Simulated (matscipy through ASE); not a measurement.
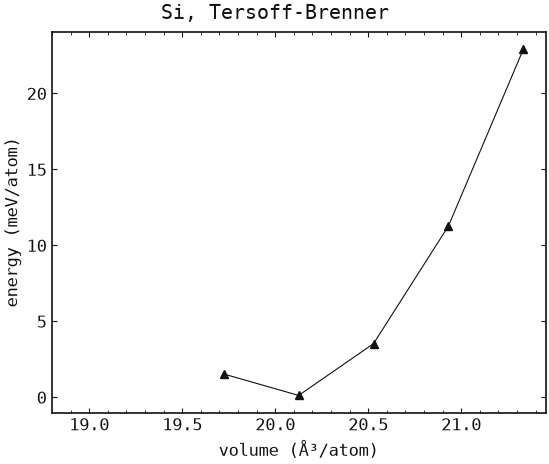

The figure shows the energy against volume for Si, space group P6_3/mmc (No. 194).

Structure:
```cif
data_structure
_symmetry_space_group_name_H-M 'P 1'
_symmetry_Int_Tables_number 1
_cell_length_a 3.8313
_cell_length_b 3.8313
_cell_length_c 6.3326
_cell_angle_alpha 90.000
_cell_angle_beta 90.000
_cell_angle_gamma 120.000
_cell_volume 80.50
loop_
_atom_site_label
_atom_site_type_symbol
_atom_site_fract_x
_atom_site_fract_y
_atom_site_fract_z
_atom_site_occupancy
Si1 Si 0.66667 0.33333 0.93699 1
Si2 Si 0.33333 0.66667 0.43699 1
Si3 Si 0.66667 0.33333 0.56301 1
Si4 Si 0.33333 0.66667 0.06301 1
```

Computed with matscipy through ASE ASE 3.29.0, matscipy 1.3.0: interatomic potential or force field; energies at scaled volumes of the given cell, shape and fractions fixed unless a setting frees them, counted from the fit's minimum, third-order Birch-Murnaghan fit.

- method: Tersoff-Brenner
- potentials: Tersoff_PRB_39_5566_Si_C

The points at volume 18.92 Å³/atom and 19.32 Å³/atom are left out of the plot. What values does the calculation give there?

```tsv
volume (Å³/atom)	energy (meV/atom)
18.92	21.06
19.32	8.31
```

Note: shape and atomic fractions are frozen while scaling, which makes layered, chain and framework solids too stiff.

Cost: the calculation behind this took 0.8 s of wall time on one thread of Arm Neoverse V2. The host was shared with other jobs.
